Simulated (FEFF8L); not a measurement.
# Fine structure above the K edge of Sn

Sn in the cubic space group Fd3̄m, a = 6.467 Å. The EXAFS of the Sn atoms was computed with FEFF from the structure: scattering paths within 5.8 Å, amplitude factor 1. Left: the oscillations, weighted by k². Right: the size of their Fourier transform over k from 3 to 14.5 1/Å. Ticks at the foot mark the neighbours' distances.

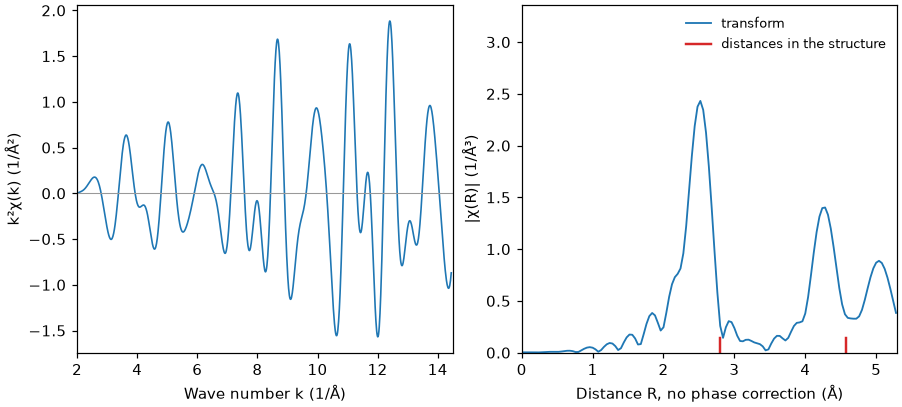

The nearest neighbours are four Sn at 2.80 Å and 12 Sn at 4.57 Å. The transform's peaks needn't stand at these distances: no phase correction is made, shells interfere, scattering over several neighbours adds peaks of its own, and a heavy neighbour alone can give two peaks. The highest peak lies at 2.52 Å. Thermal motion is put in for 20 K by a Debye model, whose Debye temperature of 180 K is assumed. One Debye temperature serves for all pairs, so stiff bonds are damped too much and soft ones too little.

Measured cost: 0.65 s on 1 thread of Arm Neoverse N1, shared host (FEFF8L, EXAFS paths, Sn, core hole full).
